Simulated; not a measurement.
# AlAs (F-43m): a many-body input that goes wrong, and its mend

What is wrong with this input for AlAs (F-43m)?

Method: G0W0 on PBE, plane waves, PAW; PAW set soft_1.

**1. Starting point**

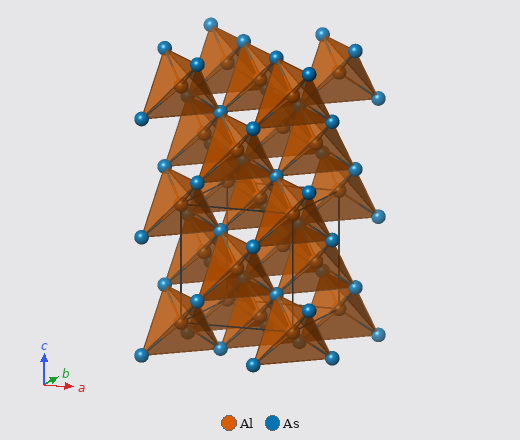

The starting structure, seen slightly off an axis (aluminium orange, arsenic blue). 1×1×2 cells are drawn. This picture shows the conventional cell, with its axes. Some periodic images of atoms are drawn too.

The cell and positions come from the Crystallography Open Database and are kept as given unless a step says otherwise.

**2. First try**

File input.yaml:

```yaml
crystal:
  lattice:
    - [0.0, 2.8304, 2.8304]
    - [2.8304, 0.0, 2.8304]
    - [2.8304, 2.8304, 0.0]
  atoms:
    - { symbol: Al, position: [0.0, 0.0, 0.0] }
    - { symbol: As, position: [0.25, 0.25, 0.25] }
kpoints:
  mp_grid: { grid: [4, 4, 4] }
hamiltonian:
  xc: pbe
  pseudopotentials: { kind: paw, paw: { folder: soft_1 } }
scf:
  occupations: { method: fixed }
gw:
  n_empty_bands: 73
  ecut_chi: 10
  qp_bands: [v2, c2]
  qp_kpoints: band_edges
  screening: { model: contour_deformation }
```

Run with:

```console
dft run input.yaml --threads 3 --pin off --max-ram 92160MiB --backend cuda --events-out ev --progress --plain --runs-dir out --devices 1 --max-vram 13GiB
```

Numbers of over 12 decimals in the logs are rounded to 6 here.

Log:

```text
GPUs: using 1 of 1 available (devices: 1).
Engine: dft, x86_64-unknown-linux-gnu
Pseudopotentials: kind: paw
Pseudopotential: Al, paw, valence charge 3, recommended cutoff 420 eV (normal), soft_1/Al.paw
Pseudopotential: As, paw, valence charge 15, recommended cutoff 420 eV (normal), soft_1/As.paw
Functional definition: PBE
  parameter kappa = 0.804
  parameter beta = 0.066725
  exchange = pbe_x(kappa = kappa, mu = beta*pi^2/3)
  correlation = pbe_c(beta = beta)
device memory: the entry about to start is reckoned to put 0.8 GiB on a device that reports 25.9 GiB free (of which the cap on the GPU budget leaves the run 13.0 GiB)
GPU FFT provider: cuFFT
GPU libraries: cuBLAS 13.8.2, cuFFT 12.4.0, cuSOLVER 12.3.4
Crystal: 2 atoms, lattice volume = 45.350 Å³
Basis set: ecut = 420 eV, 893 PW (Γ)
Bands: 13, of which v1, the nominal top of the filled ones, is band 9 counted from 1 (8 counted from 0)
Symmetry: 24 space group operations
Space group: F-43m (ITA 216), of the structure as read, at distance tolerance 3.6e-5 Å
k-points: 8 of 64 (time reversal used)
Non-local potential: Al, projectors of the file, l = 0: 2, l = 1: 2, l = 2: 1
Non-local potential: As, projectors of the file, l = 0: 2, l = 1: 2, l = 2: 3, l = 3: 1
PAW form: soft (Blöchl's): semilocal exchange-correlation on the pseudo side does not see the compensation charge
PAW one-centre angular grid: Al, 110 points (default); XC on 64 Gauss nodes
PAW one-centre angular grid: As, 590 points (default); XC on 64 Gauss nodes
Initial density: superposition of atomic densities (chi_scale 0.1, normalization cell, long waves kept (reshape's long-wave potential 0.00 eV rms))
Initial wavefunctions: pseudopotential atomic-orbital guess
GPU buffer pool allocated for 19683 grid points (all kernels)
GPU transforms: local potential and band sums: pruned to the plane-wave sphere, on 25×27×27
Functional: x = pbe(κ = 0.804, μ = 0.219515), c = pbe(β = 0.066725)
SCF iter   1: F=—  HF=-5394.641825 eV  |F-HF|=—  |Δ(HF+E_count)|=         —  Δρ=3.79e-2  dr2=7.48e-1  ethr=3.10e-3  ⟨swp⟩=4.4  Hψ=530  notcnv=0  defer=12
preconditioner: auto → none  [insulator: Δε(μ)=1.808 eV  Ē_g=10.031 eV  n_scr=14 (ndim 8)  ℏωp=15.6 eV  f_vac=0.000  ε∞_Penn≈3.4]
SCF iter   2: F=—  HF=-5394.506983 eV  |F-HF|=—  |Δ(HF+E_count)|=   1.35e-1  Δρ=1.74e-2  dr2=1.03e-1  ethr=3.10e-3  ⟨swp⟩=2.1  Hψ=198  notcnv=0  defer=9
SCF iter   3: F=—  HF=-5394.497754 eV  |F-HF|=—  |Δ(HF+E_count)|=   9.23e-3  Δρ=4.40e-3  dr2=9.99e-3  ethr=5.72e-4  ⟨swp⟩=3.0  Hψ=198  notcnv=0  defer=10
SCF iter   4: F=—  HF=-5394.495044 eV  |F-HF|=—  |Δ(HF+E_count)|=   2.71e-3  Δρ=8.69e-4  dr2=1.81e-4  ethr=5.55e-5  ⟨swp⟩=2.1  Hψ=197  notcnv=0  defer=12
SCF iter   5: F=—  HF=-5394.495109 eV  |F-HF|=—  |Δ(HF+E_count)|=   6.53e-5  Δρ=2.09e-4  dr2=8.05e-6  ethr=1.01e-6  ⟨swp⟩=2.1  Hψ=149  notcnv=0  defer=12
SCF iter   6: F=—  HF=-5394.495118 eV  |F-HF|=—  |Δ(HF+E_count)|=   8.20e-6  Δρ=2.47e-5  dr2=1.45e-7  ethr=4.47e-8  ⟨swp⟩=2.4  Hψ=139  notcnv=0
SCF iter   7: F=-5394.495118 eV  HF=-5394.495118 eV  |F-HF|=1.27e-9  |Δ(HF+E_count)|=   2.49e-7  Δρ=1.66e-6  dr2=1.59e-9  ethr=5.56e-10  ⟨swp⟩=4.6  Hψ=473  notcnv=0
SCF 1 converged in 7 iterations: F = -5394.495118 eV  dr2 = 1.59e-9
[...]
device memory: the entry about to start is reckoned to put 1.3 GiB on a device that reports 25.8 GiB free (of which the cap on the GPU budget leaves the run 13.0 GiB)
NSCF: frozen V_eff on 8 k-points
[...]
device memory: the entry about to start is reckoned to put 1.6 GiB on a device that reports 25.8 GiB free (of which the cap on the GPU budget leaves the run 13.0 GiB)
NSCF: frozen V_eff on 8 k-points
G₀W₀ screening: q 1/8
[... further progress lines ...]
device memory: the entry about to start is reckoned to put 0.3 GiB on a device that reports 25.7 GiB free (of which the cap on the GPU budget leaves the run 13.0 GiB)
NSCF: frozen V_eff on 1 k-points
SCF converged after 7 iterations
Free energy (F): -5394.495118 eV
Harris-Foulkes:  -5394.495118 eV  (|F-HF|=1.27e-9)
Internal energy: -5394.495118 eV  (E = F + TS)
E sigma→0 (E₀):  -5394.495118 eV
Fermi energy:    6.149239 eV
--- Per-component energies (eV) ---
  E_band       = -269.766498
  E_kinetic    = 121.427768
  E_local      = -2381.198631  (includes V_loc(G=0)·N_el)
  E_nonlocal   = -383.223455
  E_hartree    = 1296.310002
  E_xc         = -108.461595
  E_vxc        = -103.407073  (∫ρ·V_xc dr)
  E_paw        = -2483.013144  (= ΣΔE_a)
  E_vpaw       = -115.983507  (= ΣTr[D̂ρ^β])
  E_aug_tail   = -0.000005  (compensation charges beyond the density's cutoff)
  E_ewald      = -1456.336059
  E_smearing   = -0.000000  (= −TS)
  E_closure    = 0.000000  (closes the sum)
  Σ components = -5394.495118   (vs F -5394.495118, Δ=0.00e0)
--- Band table (eV; the first three rows and the last of 8) ---
  k-point 0: bands = [... 5 lower, -5.7126, 6.1492, 6.1492, 6.1492, 8.1991, 10.4253, 10.4253, 10.4253]
  k-point 1: bands = [... 5 lower, -5.1349, 2.7612, 5.6700, 5.6700, 8.7571, 11.0479, 11.0479, 12.5997]
  k-point 2: bands = [... 5 lower, -4.2908, 0.5743, 5.3241, 5.3241, 8.2823, 10.8145, 10.8145, 13.8912]
  k-point 7: bands = [... 5 lower, -3.7075, 1.0546, 2.9705, 3.3229, 10.4642, 11.7859, 11.8398, 12.1983]
--- G₀W₀: contour deformation, 6 samples at zero and on the imaginary axis and 2 off it, 64 q-points, 73 empty bands' worth ---
  eigenvalues of the whole cell's RPA ε∞ on this k-mesh (on a slab, of 1 + 4πα/V) = 16.0643, 16.0643, 16.0643; static W/v taken at q = 0 is 0.062250
  bands read: the sum over 82 bands ends inside a degenerate multiplet in 2 slots, whose members it reads at an even weight; the widest, k=0: bands 82 to 83 (counted from 1) at 1/2 each
  gw.qp_kpoints: band_edges: 6 of 8 stored k-points solved, in 1 pass; an edge of the gap read off the rows below is read off those points alone
    valence top: of the k-points left out ik 5 came nearest to being solved in a further pass, in band 9 (counted from 1, as in the quasiparticle table): it holds the edge there only if its correction is more favourable than any solved in that band by at least 0.899 eV; those differ by 0.214 eV
    conduction bottom: of the k-points left out ik 5 came nearest to being solved in a further pass, in band 10 (counted from 1, as in the quasiparticle table): it holds the edge there only if its correction is more favourable than any solved in that band by at least 1.966 eV; those differ by 0.656 eV
    ik  band        ε_KS         Σx   Σc(E_QP)       V_xc       Z   E_QP_lin       E_QP  E_QP is
     0     8      6.1492   -15.9820     2.2161   -13.9400  0.8102     6.3231     6.3235  root
     0     9      6.1492   -15.9820     2.2161   -13.9400  0.8102     6.3231     6.3235  root
     0    10      8.1991    -9.3900    -3.3226   -13.8754  0.8131     9.3804     9.3618  root
     0    11     10.4253    -6.5894    -3.6363   -11.1964  0.7972    11.4129    11.3959  root
     1     8      5.6700   -15.8098     2.3055   -13.6355  0.8060     5.8011     5.8013  root
     1     9      5.6700   -15.8098     2.3055   -13.6355  0.8060     5.8011     5.8013  root
     1    10      8.7571    -7.8597    -3.3572   -12.2037  0.8092     9.7574     9.7439  root
     1    11     11.0479    -6.3397    -3.7997   -11.1055  0.7903    12.0290    12.0140  root
     2     8      5.3241   -15.8576     2.4397   -13.5153  0.8024     5.4213     5.4215  root
     2     9      5.3241   -15.8576     2.4397   -13.5153  0.8024     5.4213     5.4215  root
     2    10      8.2823    -7.8269    -3.2561   -12.0055  0.8117     9.2157     9.2048  root
     2    11     10.8145    -5.7310    -3.7631   -10.3524  0.7938    11.6885    11.6728  root
     3     8      4.8054   -15.4270     2.5069   -12.9588  0.7965     4.8441     4.8442  root
     3     9      4.8054   -15.4270     2.5069   -12.9588  0.7965     4.8441     4.8442  root
[...]
4    11     11.3108    -6.8044    -3.7858   -11.4781  0.7897    12.2073    12.1987  root
     6     8      3.9746   -15.4786     2.8289   -12.6101  0.7843     3.9349     3.9350  root
     6     9      3.9746   -15.4786     2.8289   -12.6101  0.7843     3.9349     3.9350  root
     6    10      7.5705    -5.3767    -3.2238    -9.1070  0.8107     8.0799     8.0770  root
     6    11      8.4336    -6.3917    -3.2249   -10.2951  0.8116     9.1176     9.1120  root
```

Elapsed: 5.7 s, on 1 × NVIDIA H100 80GB HBM3 (shared by 6 runs) with 3 threads of AMD EPYC 7R13 (Zen 3), shared host; peak memory 0.99 GiB; 7.7 s of CPU time.

The column dr2 measures how far the density is from self-consistency, as an energy; F and HF (Harris–Foulkes) agree once it is small.

Q: What is the fault?

The run ended normally, though the input holds a fault or crude settings.

The fault: screening cutoff of 10 eV. Nearly all local fields and short-range correlation are left out.

It printed a gap of 1.75 eV, which is an artefact of the settings.

**3. A better input**

G0W0 replaces the xc potential by the self-energy, built once from these orbitals. Only a window of levels is corrected, while the sums run over the empty bands that the input names. This step takes PAW set soft_1 files.

input.yaml, as its differences from that of step 2:

```diff
@@ -9,3 +9,3 @@
 kpoints:
-  mp_grid: { grid: [4, 4, 4] }
+  mp_grid: { grid: [6, 6, 6] }
 hamiltonian:
@@ -16,4 +16,4 @@
 gw:
-  n_empty_bands: 73
-  ecut_chi: 10
+  n_empty_bands: 135
+  ecut_chi: 120
   qp_bands: [v2, c2]
```

Log:

```text
GPUs: using 1 of 1 available (devices: 1).
[...]
GPU FFT provider: cuFFT
GPU libraries: cuBLAS 13.8.2, cuFFT 12.4.0, cuSOLVER 12.3.4
Crystal: 2 atoms, lattice volume = 45.350 Å³
Basis set: ecut = 420 eV, 893 PW (Γ)
Bands: 13, of which v1, the nominal top of the filled ones, is band 9 counted from 1 (8 counted from 0)
Symmetry: 24 space group operations
[...]
k-points: 16 of 216 (time reversal used)
[...]
GPU buffer pool allocated for 19683 grid points (all kernels)
[...]
SCF iter   1: F=—  HF=-5394.730708 eV  |F-HF|=—  |Δ(HF+E_count)|=         —  Δρ=3.67e-2  dr2=6.87e-1  ethr=3.10e-3  ⟨swp⟩=4.0  Hψ=1075  notcnv=0  defer=24
[...]
SCF iter   7: F=-5394.599630 eV  HF=-5394.599630 eV  |F-HF|=4.75e-10  |Δ(HF+E_count)|=   1.85e-7  Δρ=1.63e-6  dr2=1.32e-9  ethr=5.56e-10  ⟨swp⟩=4.6  Hψ=893  notcnv=0
SCF 1 converged in 7 iterations: F = -5394.599630 eV  dr2 = 1.32e-9
[...]
0     8      6.1150   -15.7604     1.1855   -13.9383  0.7700     5.4737     5.4783  root
     0     9      6.1150   -15.7604     1.1855   -13.9383  0.7700     5.4737     5.4783  root
     0    10      8.1705    -9.6608    -3.8530   -13.8774  0.7831     8.5354     8.5340  root
     0    11     10.4150    -6.6754    -4.3157   -11.2063  0.7642    10.6309    10.6301  root
     1     8      5.8533   -15.6525     1.2580   -13.7492  0.7678     5.2031     5.2081  root
     1     9      5.8533   -15.6525     1.2580   -13.7492  0.7678     5.2031     5.2081  root
     1    10      8.9453    -8.5108    -3.9522   -12.7489  0.7779     9.2322     9.2312  root
     1    11     10.8499    -6.6583    -4.4595   -11.3340  0.7579    11.0669    11.0661  root
[...]
12     8      3.9487   -15.3626     2.0159   -12.6169  0.7458     3.2088     3.2190  root
    12     9      3.9487   -15.3626     2.0159   -12.6169  0.7458     3.2088     3.2190  root
    12    10      7.5569    -5.5225    -3.6077    -9.1299  0.7895     7.5566     7.5566  root
    12    11      8.4168    -6.5275    -3.6920   -10.3137  0.7861     8.5111     8.5109  root
[key lines of the parts left out:]
SCF converged after 7 iterations
Free energy (F): -5394.599630 eV
Fermi energy:    6.114961 eV
```

Elapsed: 17 s, on 1 × NVIDIA H100 80GB HBM3 (shared by 6 runs) with 3 threads; peak memory 1.1 GiB.

This step gave:

| Quantity | Value |
| --- | --- |
| bands summed | 144 |
| RPA ε∞ on this mesh (eigenvalues) | 10.13, 10.13, 10.13 |
| plane waves in the screening matrix | 137 |
| q-points in the mesh | 216 |
| G0W0 gap on the mesh | 2.078 eV |
| k of the valence top | 0, 0, 0 |
| k of the conduction bottom | 0, -0.5, -0.5 |
| starting gap on the mesh | 1.442 eV |
| Z at the valence top | 0.7700 |
| Z at the conduction bottom | 0.7895 |
| least direct G0W0 gap on the computed points | 3.056 eV |

The gap on the mesh goes from 1.44 eV to 2.08 eV, a correction of +0.64 eV. Between the two edge states, bare exchange in place of the xc potential would open the gap by 5.43 eV, and correlation takes back 4.79 eV.

**4. What came out**

```json
{"first try": "converged after 5.7 s", "better run": "G0W0 gap on the mesh 2.08 eV (6×6×6 mesh, 135 empty bands, screening to 120 eV, PAW set soft_1 files)"}
```

The second run differs in: mesh, empty bands and screening cutoff (eV). Bands and cutoff are finite, so the gap is not at the basis limit. The miss can reach some tenths of an eV and take either sign; the mesh is an error of its own. The many-body steps are scalar-relativistic: spin-orbit coupling is not in them.

[Paths, hosts, dates, memory and timing lines, banners, echoed tables and standing remarks are left out of the program output.]

[Logs are printed without paths, hosts, clocks, repeated set-up lines and the standing remarks that a program may print on its own settings, such as how far it seeks lower states.]

[Runs of the session that timed out or met a known fault of the program may be left out.]

[Cells called generated may have been cut or substituted from an entry of the Crystallography Open Database or the Materials Project.]

[Hosts, paths, dates, database ids (printed as entryN), source tags and the programs' standing remarks are cut or masked in the printed files.]
